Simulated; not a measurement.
# How the atoms of TiO₂ vibrate

Anatase (TiO₂), tetragonal, space group I4₁/amd (No. 141); a = 3.784 Å and c = 9.515 Å. Drawn are two of the zone-centre modes. The arrows give direction and relative size of each atom's displacement. Modes computed with PBEsol by linear response (a plane-wave cutoff of 420 eV and 10 × 10 × 10 k-points).

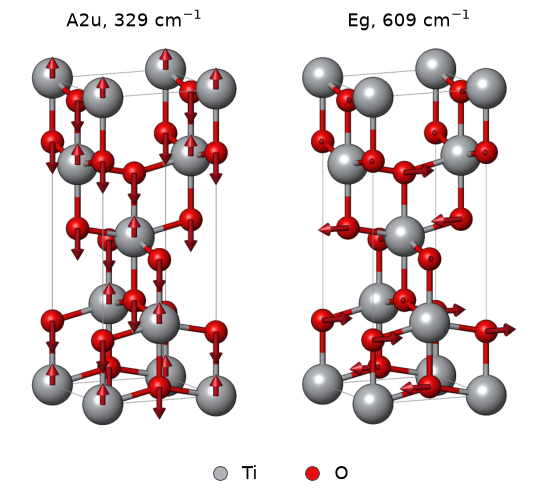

- The A2u mode at 329 cm⁻¹: O has 60 % of the kinetic energy.
- The Eg mode at 609 cm⁻¹ is twofold, so the motion can also point elsewhere; in it O has 100 % of the kinetic energy.

Measured cost: 32 s on 8 threads of Intel Xeon Platinum 8488C (Sapphire Rapids), shared host (DFPT phonons, PBEsol, TiO2, 6 atoms, k-mesh 10×10×10, cutoff 420 eV).
